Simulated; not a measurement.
# ScSi2: other elements on the same sites

The structure type of ScSi2 is kept and its elements are changed: Sc → Sb; Si → Ge. Wanted are volume, gap and formation energy of each.

Computed with an electronic-structure code (DFT PBE, scalar-relativistic, plane waves, PAW, unless a step's input says otherwise).

3 further runs of the same task are left out: 3 set aside as unsound or not needed. Runs told in other sessions of the task aren't counted.

### 1 The system as given

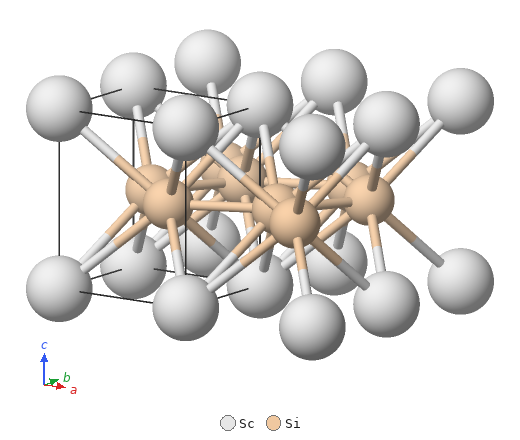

Start, viewed slightly off an axis; scandium white, silicon light orange. 2×2×1 cells are drawn. Atoms on the faces are drawn again on the opposite ones.

Structure file:

```cif
data_structure
_symmetry_space_group_name_H-M 'P6/mmm'
_symmetry_Int_Tables_number 191
_cell_length_a 4.0364
_cell_length_b 4.0364
_cell_length_c 3.6092
_cell_angle_alpha 90.000
_cell_angle_beta 90.000
_cell_angle_gamma 120.000
_cell_volume 50.92
loop_
_atom_site_label
_atom_site_type_symbol
_atom_site_symmetry_multiplicity
_atom_site_Wyckoff_symbol
_atom_site_fract_x
_atom_site_fract_y
_atom_site_fract_z
_atom_site_occupancy
Sc1 Sc 1 a 0.00000 0.00000 0.00000 1
Si1 Si 2 d 0.33333 0.66667 0.50000 1
```

It is the result of an earlier relaxation at this level (volume 16.97 Å³/atom; gap on the mesh: none (metal)).

### 2 Swap Sc → Sb

Si2Sb starts from the relaxed positions of ScSi2, with all lengths scaled by 0.947, a guess from tabulated radii.

### 3 Quick check of gap, pressure and forces (Si2Sb)

File input.yaml:

```yaml
crystal:
  lattice:
    - [3.8205547888, 0.0, 0.0]
    - [-1.9102773944, 3.3086975037, 0.0]
    - [0.0, 0.0, 3.4162354529]
  atoms:
    - { symbol: Sb, position: [0.0, 0.0, 0.0] }
    - { symbol: Si, position: [0.3333333333, 0.6666666667, 0.5] }
    - { symbol: Si, position: [0.6666666667, 0.3333333333, 0.5] }
basis:
  ecutwfc: 420
kpoints:
  mp_grid: { grid: [6, 6, 6] }
hamiltonian:
  xc: pbe
scf:
  occupations: { method: gaussian, width: 0.1 }
output:
  forces: true
  stress: true
  eigenvalues: true
```

Run with:

```console
$ dft run input.yaml --threads 1 --pin off --max-ram 2560MiB --backend cpu --events-out ev --progress --plain --runs-dir out
```

Output, shortened:

```text
[...]
SCF converged after 7 iterations
Free energy (F): -7752.791689 eV
[...]
E sigma→0 (E₀):  -7752.788489 eV
Entropy (-TS):   -0.006401 eV (-2.134 meV/atom)
Fermi energy:    15.190569 eV
[...]
--- Forces (eV/Å), atoms counted from 1 ---
  atom   1  Sb     0.00000000    -0.00000000     0.00000000
  atom   2  Si    -0.00000000     0.00000000    -0.00000000
  atom   3  Si     0.00000000     0.00000000     0.00000000
[...]
--- Stress (GPa, compression-positive) ---
       55.728113       0.000000      -0.000000
        0.000000      55.728113      -0.000000
       -0.000000      -0.000000      30.134979
  P = ⅓ Tr σ = 47.1971 GPa (471.971 kbar)
--- Band table (eV; the first three rows and the last of 28) ---
  k-point 0: bands = ["-14.1248", "-14.0861", "-14.0861", "-14.0847", "-14.0847", "-0.8407", "11.1802", "11.5091", "11.8409", "11.8409", "12.1747", "12.1747", "14.4607", "16.5281", "22.8869", "23.5908"]
[...]
```

Run time: 1.8 s. Hardware: 1 thread of Intel Xeon Platinum 8488C (Sapphire Rapids), shared host; peak memory 0.34 GiB.

The probe gives pressure 47.2 GPa, largest force 0.00 eV/Å, gap on this mesh none (metal). With stress or forces this large, a rough relaxation on a coarse mesh goes ahead of the careful one.

### 4 A loose first relaxation (Si2Sb)

input.yaml, as its differences from that of step 3:

```diff
@@ -21 +21,6 @@
   eigenvalues: true
+relax:
+  adjacent_minimum: "off"
+  f_tol: 0.05
+  max_steps: 60
+  cell: { stress_tol: 0.5 }
```

Run with:

```console
$ dft run input.yaml --threads 1 --pin off --max-ram 2560MiB --backend cpu --events-out ev --progress --plain --runs-dir out
```

Output:

```text
Warning: RAYON_NUM_THREADS=1 ignored (pool sized by the plan → 1); use --threads N
Engine: dft, x86_64-unknown-linux-gnu
Pseudopotentials: kind: paw
Pseudopotential: Sb, paw, valence charge 15, recommended cutoff 420 eV (normal), Sb.paw
Pseudopotential: Si, paw, valence charge 4, recommended cutoff 420 eV (normal), Si.paw
Functional definition: PBE
  parameter kappa = 0.804
  parameter beta = 0.06672455060314922
  exchange = pbe_x(kappa = kappa, mu = beta*pi^2/3)
  correlation = pbe_c(beta = beta)
Crystal: 3 atoms, lattice volume = 43.185 Å³
Basis set: ecut = 420 eV, 851 PW (Γ), exchange–correlation on 54×54×48 points (8 copies of the dense FFT grid, shifted against one another)
Bands: 16, of which v1, the nominal top of the filled ones, is band 12 counted from 1 (11 counted from 0)
Symmetry: 24 space group operations
Space group: P6/mmm (ITA 191), of the structure as read, at distance tolerance 3.5e-5 Å
k-points: 28 of 216
Non-local potential: Sb, projectors of the file, l = 0: 2, l = 1: 2, l = 2: 2, l = 3: 2
Non-local potential: Si, projectors of the file, l = 0: 2, l = 1: 2, l = 2: 2
PAW form: soft (Blöchl's): semilocal exchange-correlation on the pseudo side does not see the compensation charge
PAW one-centre angular grid: Sb, 590 points (default); XC on 64 Gauss nodes
PAW one-centre angular grid: Si, 110 points (default); XC on 64 Gauss nodes
Initial density: superposition of atomic densities (neutral atoms: chi_scale 0, normalization atom), corrected by the library's trained network
Initial wavefunctions: pseudopotential atomic-orbital guess
Functional: x = pbe(κ = 0.804, μ = 0.2195149727645171), c = pbe(β = 0.06672455060314922)
SCF iter   1: F=—  HF=-7752.794408 eV  |F-HF|=—  |Δ(HF+E_count)|=         —  Δρ=6.06e-3  dr2=1.20e-2  ethr=1.77e-3  ⟨swp⟩=5.6  Hψ=2502  notcnv=0
preconditioner: auto → none  [metal: Δε(μ)=0.143 eV  Ē_g=10.186 eV  σ=0.100 eV  W_gap=0.48  n_scr=8 (ndim 8)  ℏωp=20.4 eV  f_vac=0.000  D(μ)=1.18/eV (n_scr^D=8)  sad-step TF]
SCF iter   2: F=—  HF=-7752.792557 eV  |F-HF|=—  |Δ(HF+E_count)|=   1.85e-3  Δρ=3.81e-3  dr2=5.04e-3  ethr=5.22e-5  ⟨swp⟩=1.1  Hψ=674  notcnv=0
SCF iter   3: F=—  HF=-7752.791728 eV  |F-HF|=—  |Δ(HF+E_count)|=   8.29e-4  Δρ=5.48e-4  dr2=1.22e-4  ethr=2.19e-5  ⟨swp⟩=2.3  Hψ=597  notcnv=0
SCF iter   4: F=—  HF=-7752.791663 eV  |F-HF|=—  |Δ(HF+E_count)|=   6.56e-5  Δρ=1.26e-4  dr2=5.82e-6  ethr=5.28e-7  ⟨swp⟩=2.0  Hψ=754  notcnv=0
SCF iter   5: F=—  HF=-7752.791689 eV  |F-HF|=—  |Δ(HF+E_count)|=   2.70e-5  Δρ=3.48e-5  dr2=6.01e-7  ethr=2.53e-8  ⟨swp⟩=2.0  Hψ=606  notcnv=0
SCF iter   6: F=—  HF=-7752.791689 eV  |F-HF|=—  |Δ(HF+E_count)|=   9.42e-9  Δρ=1.54e-5  dr2=1.08e-7  ethr=4.35e-10  ⟨swp⟩=7.1  Hψ=2184  notcnv=0
SCF iter   7: F=-7752.791689 eV  HF=-7752.791689 eV  |F-HF|=1.29e-10  |Δ(HF+E_count)|=   4.92e-8  Δρ=1.19e-6  dr2=3.47e-10  ethr=4.35e-10  ⟨swp⟩=4.6  Hψ=1441  notcnv=0
SCF 1 converged in 7 iterations: F = -7752.791689 eV  dr2 = 3.47e-10
relax step   1: F+E_penalty+E_count = -7752.79168945 eV  Δ(F+E_penalty+E_count) = +0.000e0 eV  max|allowed force component| = 9.252e-18 eV/Å  Δτ_max = 0.0000 Å  P = +47.197 GPa  Ω = 43.185 Å³  (7 SCF iters, dr2 threshold 1.00e-7 eV, accepted)
Crystal: 3 atoms, lattice volume = 49.466 Å³
Basis set: ecut = 420 eV, 959 PW (Γ), exchange–correlation on 54×54×48 points (8 copies of the dense FFT grid, shifted against one another)
Initial density: handed on by an earlier stage of this run
Initial wavefunctions: those handed on with the density
iter 1 solved again at ethr=6.51e-4 eV; its pass at ethr=3.10e-3 eV (dr2=1.50e-1 eV) is discarded
SCF iter   1: F=—  HF=-7754.114743 eV  |F-HF|=—  |Δ(HF+E_count)|=         —  Δρ=1.23e-2  dr2=1.53e-1  ethr=6.51e-4  ⟨swp⟩=1.0  Hψ=3277  notcnv=0
preconditioner: auto → none  [metal: Δε(μ)=0.039 eV  Ē_g=9.300 eV  σ=0.100 eV  W_gap=0.21  n_scr=8 (ndim 8)  ℏωp=19.0 eV  f_vac=0.000  D(μ)=2.09/eV (n_scr^D=20)]
SCF iter   2: F=—  HF=-7754.063050 eV  |F-HF|=—  |Δ(HF+E_count)|=   5.17e-2  Δρ=4.15e-3  dr2=1.03e-2  ethr=6.51e-4  ⟨swp⟩=2.1  Hψ=733  notcnv=0
SCF iter   3: F=—  HF=-7754.059678 eV  |F-HF|=—  |Δ(HF+E_count)|=   3.37e-3  Δρ=1.66e-3  dr2=1.06e-3  ethr=4.50e-5  ⟨swp⟩=2.7  Hψ=852  notcnv=0
SCF iter   4: F=—  HF=-7754.059338 eV  |F-HF|=—  |Δ(HF+E_count)|=   3.40e-4  Δρ=3.94e-4  dr2=6.15e-5  ethr=4.60e-6  ⟨swp⟩=1.1  Hψ=457  notcnv=0
SCF iter   5: F=—  HF=-7754.059357 eV  |F-HF|=—  |Δ(HF+E_count)|=   1.89e-5  Δρ=5.56e-5  dr2=7.17e-7  ethr=2.68e-7  ⟨swp⟩=2.3  Hψ=613  notcnv=0  defer=1
SCF iter   6: F=-7754.059357 eV  HF=-7754.059357 eV  |F-HF|=1.51e-8  |Δ(HF+E_count)|=   3.17e-7  Δρ=9.71e-6  dr2=2.06e-8  ethr=1.30e-9  ⟨swp⟩=6.6  Hψ=2122  notcnv=0
SCF 2 converged in 6 iterations: F = -7754.059357 eV  dr2 = 2.06e-8
relax step   2: F+E_penalty+E_count = -7754.05935719 eV  Δ(F+E_penalty+E_count) = -1.268e0 eV  max|allowed force component| = 1.234e-17 eV/Å  Δτ_max = 0.0000 Å  P = +19.353 GPa  Ω = 49.466 Å³  energy of the carried Pulay correction = -2.320e-3 eV  (6 SCF iters, dr2 threshold 3.00e-7 eV, accepted)
Crystal: 3 atoms, lattice volume = 54.762 Å³
Basis set: ecut = 420 eV, 1027 PW (Γ), exchange–correlation on 54×54×48 points (8 copies of the dense FFT grid, shifted against one another)
iter 1 solved again at ethr=2.54e-4 eV; its pass at ethr=3.10e-3 eV (dr2=5.84e-2 eV) is discarded
SCF iter   1: F=—  HF=-7754.512758 eV  |F-HF|=—  |Δ(HF+E_count)|=         —  Δρ=7.87e-3  dr2=6.15e-2  ethr=2.54e-4  ⟨swp⟩=1.0  Hψ=2983  notcnv=0
preconditioner: auto → none  [insulator: Δε(μ)=0.111 eV  Ē_g=8.676 eV  σ=0.100 eV  W_gap=0.50  n_scr=8 (ndim 8)  ℏωp=18.1 eV  f_vac=0.000  D(μ)=1.70/eV (n_scr^D=8)  ε∞_Penn≈5.3]
SCF iter   2: F=—  HF=-7754.494126 eV  |F-HF|=—  |Δ(HF+E_count)|=   1.86e-2  Δρ=3.24e-3  dr2=8.77e-3  ethr=2.54e-4  ⟨swp⟩=1.9  Hψ=549  notcnv=0
SCF iter   3: F=—  HF=-7754.491252 eV  |F-HF|=—  |Δ(HF+E_count)|=   2.87e-3  Δρ=3.10e-4  dr2=4.01e-5  ethr=3.81e-5  ⟨swp⟩=2.1  Hψ=584  notcnv=0
SCF iter   4: F=—  HF=-7754.491287 eV  |F-HF|=—  |Δ(HF+E_count)|=   3.47e-5  Δρ=9.06e-5  dr2=2.36e-6  ethr=1.74e-7  ⟨swp⟩=2.0  Hψ=632  notcnv=0
iter 5 did not close the SCF: its close was put off for the readings that it lacked (scf_convergence_deferred on its scf_iter line)
SCF iter   5: F=-7754.491290 eV  HF=-7754.491290 eV  |F-HF|=6.07e-8  |Δ(HF+E_count)|=   2.38e-6  Δρ=1.29e-5  dr2=4.12e-8  ethr=1.02e-8  ⟨swp⟩=2.0  Hψ=625  notcnv=0
SCF iter   6: F=-7754.491290 eV  HF=-7754.491290 eV  |F-HF|=5.46e-12  |Δ(HF+E_count)|=   6.92e-8  Δρ=2.21e-6  dr2=1.70e-9  ethr=1.79e-10  ⟨swp⟩=2.3  Hψ=1629  notcnv=0
SCF 3 converged in 6 iterations: F = -7754.491290 eV  dr2 = 1.70e-9
relax step   3: F+E_penalty+E_count = -7754.49128965 eV  Δ(F+E_penalty+E_count) = -4.319e-1 eV  max|allowed force component| = 4.626e-17 eV/Å  Δτ_max = 0.0000 Å  P = +6.454 GPa  Ω = 54.762 Å³  energy of the carried Pulay correction = -4.063e-3 eV  (6 SCF iters, dr2 threshold 3.00e-7 eV, accepted)
[... 13 lines left out ...]
relax step   4: F+E_penalty+E_count = -7754.52734048 eV  Δ(F+E_penalty+E_count) = -3.605e-2 eV  max|allowed force component| = 1.133e-16 eV/Å  Δτ_max = 0.0000 Å  P = -3.729 GPa  Ω = 61.748 Å³  energy of the carried Pulay correction = -6.077e-3 eV  (6 SCF iters, dr2 threshold 3.00e-7 eV, accepted)
[... 13 lines left out ...]
relax step   5: F+E_penalty+E_count = -7754.56525786 eV  Δ(F+E_penalty+E_count) = -3.792e-2 eV  max|allowed force component| = 1.503e-16 eV/Å  Δτ_max = 0.0000 Å  P = -0.416 GPa  Ω = 58.874 Å³  energy of the carried Pulay correction = -5.288e-3 eV  (6 SCF iters, dr2 threshold 3.00e-7 eV, accepted)
[... 13 lines left out ...]
relax step   6: F+E_penalty+E_count = -7754.56578007 eV  Δ(F+E_penalty+E_count) = -5.222e-4 eV  max|allowed force component| = 1.110e-16 eV/Å  Δτ_max = 0.0000 Å  P = +0.049 GPa  Ω = 58.598 Å³  energy of the carried Pulay correction = -5.205e-3 eV  (6 SCF iters, dr2 threshold 3.00e-7 eV, accepted)
[... 12 lines left out ...]
relax step   7: F+E_penalty+E_count = -7754.58222809 eV  Δ(F+E_penalty+E_count) = -1.645e-2 eV  max|allowed force component| = 6.014e-17 eV/Å  Δτ_max = 0.0000 Å  P = +0.463 GPa  Ω = 58.598 Å³  stress off target by 5.96e-1 GPa  SCF on the basis re-selected at this cell (its energy is not comparable with the rows above)  (6 SCF iters)
[... 14 lines left out ...]
relax step   8: F+E_penalty+E_count = -7754.58270938 eV  Δ(F+E_penalty+E_count) = -4.813e-4 eV  max|allowed force component| = 1.573e-16 eV/Å  Δτ_max = 0.0000 Å  P = +0.039 GPa  Ω = 58.905 Å³  energy of the carried Pulay correction = -6.435e-5 eV  (6 SCF iters, dr2 threshold 3.00e-7 eV, accepted)
iter 1 solved again at ethr=1.16e-7 eV; its pass at ethr=3.10e-3 eV (dr2=2.66e-5 eV) is discarded
SCF iter   1: F=—  HF=-7754.582811 eV  |F-HF|=—  |Δ(HF+E_count)|=         —  Δρ=5.14e-6  dr2=2.50e-9  ethr=1.16e-7  ⟨swp⟩=3.1  Hψ=3797  notcnv=0
eigensolver tolerance schedule: the retry pair's looser diagonalisation over-reported the residual by 10656.48 of it (diagonalisation noise at 0.66 of the residual, at the tolerance the schedule requests for it); recorded, not acted on — ethr = c·dr2/N_el stays at c = 1.0e-1
preconditioner: auto → none  [metal: Δε(μ)=0.095 eV  Ē_g=8.262 eV  σ=0.100 eV  W_gap=0.49  n_scr=8 (ndim 8)  ℏωp=17.4 eV  f_vac=0.000  D(μ)=1.64/eV (n_scr^D=8)]
SCF iter   2: F=—  HF=-7754.582778 eV  |F-HF|=—  |Δ(HF+E_count)|=   3.33e-5  Δρ=2.27e-6  dr2=4.70e-10  ethr=1.09e-11  ⟨swp⟩=3.3  Hψ=1025  notcnv=0
iter 3 did not close the SCF: its close was put off for the readings that it lacked (scf_convergence_deferred on its scf_iter line)
SCF iter   3: F=-7754.582778 eV  HF=-7754.582778 eV  |F-HF|=7.67e-10  |Δ(HF+E_count)|=   2.39e-9  Δρ=1.13e-6  dr2=1.17e-10  ethr=2.04e-12  ⟨swp⟩=2.4  Hψ=634  notcnv=0
iter 4 did not close the SCF: its close was put off for the readings that it lacked (scf_convergence_deferred on its scf_iter line)
SCF iter   4: F=-7754.582778 eV  HF=-7754.582778 eV  |F-HF|=9.09e-13  |Δ(HF+E_count)|=  8.01e-10  Δρ=5.11e-8  dr2=9.84e-13  ethr=1.00e-12  ⟨swp⟩=2.0  Hψ=625  notcnv=0
iter 5 did not close the SCF: its close was put off for the readings that it lacked (scf_convergence_deferred on its scf_iter line)
SCF iter   5: F=-7754.582778 eV  HF=-7754.582778 eV  |F-HF|=2.73e-12  |Δ(HF+E_count)|=  9.09e-13  Δρ=1.26e-8  dr2=3.46e-14  ethr=1.00e-12  ⟨swp⟩=1.0  Hψ=448  notcnv=0
iter 6 did not close the SCF: its close was put off for the readings that it lacked (scf_convergence_deferred on its scf_iter line)
SCF iter   6: F=-7754.582778 eV  HF=-7754.582778 eV  |F-HF|=2.73e-12  |Δ(HF+E_count)|=    0.00e0  Δρ=2.28e-9  dr2=2.59e-15  ethr=1.00e-12  ⟨swp⟩=1.0  Hψ=448  notcnv=0
SCF iter   7: F=-7754.582778 eV  HF=-7754.582778 eV  |F-HF|=9.09e-13  |Δ(HF+E_count)|=  9.09e-13  Δρ=8.34e-10  dr2=3.96e-16  ethr=1.00e-12  ⟨swp⟩=1.0  Hψ=1008  notcnv=0
SCF 9 converged in 7 iterations: F = -7754.582778 eV  dr2 = 3.96e-16
relax step   9: F+E_penalty+E_count = -7754.58277771 eV  Δ(F+E_penalty+E_count) = -6.833e-5 eV  max|allowed force component| = 2.005e-16 eV/Å  Δτ_max = 0.0000 Å  P = +0.038 GPa  Ω = 58.905 Å³  stress off target by 4.58e-2 GPa  SCF on the basis re-selected at this cell (its energy is not comparable with the rows above)  (7 SCF iters)
basis re-selected at this cell: Δ(F+E_penalty+E_count) = -6.833e-5 eV, ΔP = -0.001 GPa vs the last step (what re-selecting the basis moved, of the pressure what is left beyond the Pulay correction that the steps carried, after the strain that the cell walked since its last selection, with what the two solves' SCF thresholds leave and, on support functions, any second-order correction that the steps lacked; it is no measure of the basis error at this ecutwfc). This SCF's stress stands 4.58e-2 GPa from its target on what of the cell is left free (relax.cell.stress_tol is 5.00e-1 GPa) and its largest allowed force component is 2.00e-16 eV/Å (relax.f_tol is 5.00e-2 eV/Å): within both
SCF converged after 7 iterations
Free energy (F): -7754.582778 eV
Harris-Foulkes:  -7754.582778 eV  (|F-HF|=9.09e-13)
Internal energy: -7754.574588 eV  (E = F + TS)
E sigma→0 (E₀):  -7754.578683 eV
Entropy (-TS):   -0.008190 eV (-2.730 meV/atom)
Fermi energy:    10.197523 eV
--- Per-component energies (eV) ---
  E_band       = -123.450966
  E_kinetic    = 286.667933
  E_local      = -1691.978447  (includes V_loc(G=0)·N_el)
  E_nonlocal   = 413.220647
  E_hartree    = 778.552394
  E_xc         = -249.469409
  E_vxc        = -190.572596  (∫ρ·V_xc dr)
  E_paw        = -5599.500598  (= ΣΔE_a)
  E_vpaw       = -497.893305  (= ΣTr[D̂ρ^β])
  E_aug_tail   = 0.000013  (compensation charges beyond the density's cutoff)
  E_ewald      = -1692.067121
  E_smearing   = -0.008190  (= −TS)
  E_closure    = -0.000000  (closes the sum)
  Σ components = -7754.582778   (vs F -7754.582778, Δ=0.00e0)
--- Forces (eV/Å), atoms counted from 1 ---
  atom   1  Sb     0.00000000     0.00000000     0.00000000
  atom   2  Si    -0.00000000     0.00000000    -0.00000000
  atom   3  Si     0.00000000    -0.00000000     0.00000000
  max |Σ_I F_I| component: 1.85e-17 eV/Å
--- Stress (GPa, compression-positive) ---
        0.045826       0.000000       0.000000
        0.000000       0.045826      -0.000000
        0.000000      -0.000000       0.023020
  P = ⅓ Tr σ = 0.0382 GPa (0.382 kbar)
--- Band table (eV; the first three rows and the last of 28) ---
  k-point 0: bands = ["-18.8288", "-18.8288", "-18.8108", "-18.8038", "-18.8038", "-2.9706", "5.1267", "7.5597", "7.5597", "7.5781", "7.9789", "7.9789", "8.1190", "12.4767", "15.8273", "16.1475"]
  k-point 1: bands = ["-18.8286", "-18.8286", "-18.8058", "-18.8058", "-18.8043", "-2.6819", "3.7618", "7.6944", "7.6944", "8.1710", "8.2964", "8.2964", "8.3462", "14.0266", "14.8104", "14.8482"]
  k-point 2: bands = ["-18.8281", "-18.8281", "-18.8099", "-18.8099", "-18.7914", "-1.8303", "1.6081", "8.0033", "8.0033", "8.9464", "9.1911", "9.2299", "9.2299", "12.6172", "12.9714", "12.9714"]
  k-point 27: bands = ["-18.8251", "-18.8251", "-18.8143", "-18.8143", "-18.7820", "1.6512", "2.3363", "2.3363", "3.9239", "5.6269", "5.6269", "11.8584", "13.6344", "13.6344", "14.6423", "14.6423"]
--- Relaxed structure (7 steps of the walk, 7 accepted, 2 SCFs on fresh bases) ---
  F+E_penalty+E_count = -7754.58277771 eV   max|allowed force component| = 2.005e-16 eV/Å   (the final SCF, on the basis selected at the relaxed cell)
  cell:  # Å, volume = 58.9052 Å³
    - [4.281783436648506, -1.677824277914211e-33, 1.7477336228273036e-35]
    - [-2.140891718324253, 3.708133229641043, -4.930848173674662e-34]
    - [1.4064979839546479e-34, -5.000881720727637e-34, 3.709995979116028]
  atoms:
    - { symbol: Sb, position: [-8.644496414619867e-34, 3.2337833211605466e-36, 6.851225260201967e-37] }
    - { symbol: Si, position: [0.33333333333333337, 0.6666666666666667, 0.5] }
    - { symbol: Si, position: [0.6666666666666667, 0.33333333333333337, 0.5] }
```

Run time: 19 s. Hardware: 1 thread of Intel Xeon Platinum 8488C (Sapphire Rapids), shared host; peak memory 0.41 GiB.

Relaxation path:

```csv
step,energy from step 1 (eV/cell),largest force component (eV/Å),pressure (GPa),volume (Å³)
1,0.0000,0.0000,47.20,43.18
2,-1.2677,0.0000,19.35,49.47
3,-1.6996,0.0000,6.45,54.76
4,-1.7357,0.0000,-3.73,61.75
5,-1.7736,0.0000,-0.42,58.87
6,-1.7741,0.0000,0.05,58.60
7,-1.7905,0.0000,0.46,58.60
8,-1.7910,0.0000,0.04,58.91
9,-1.7911,0.0000,0.04,58.91
```

Step 1 is the start. Steps 7, 9 each repeat the geometry before them on a plane-wave basis chosen anew, so the energy can jump there without any move.

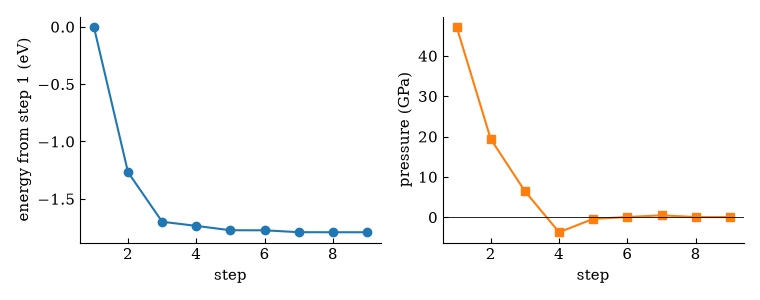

Energy and pressure along the relaxation.

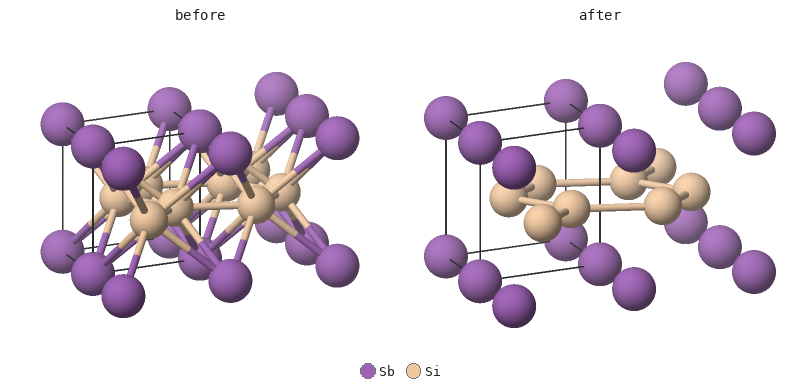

The structure before (left) and after (right) the relaxation, drawn at the same scale.

|  | before | after | change |
| --- | --- | --- | --- |
| a (Å) | 3.821 | 4.282 | +12.1 % |
| b (Å) | 3.821 | 4.282 | +12.1 % |
| c (Å) | 3.416 | 3.710 | +8.6 % |
| volume (Å³/atom) | 14.39 | 19.64 | +36.4 % |
| shortest distance (Å) | 2.206 | 2.472 | +12.1 % |
| space group (0.01 Å) | P6/mmm | P6/mmm | same |

The run keeps the 24 symmetry operations of the start, so it could not have lowered the symmetry.

[end of part 1 of 3]
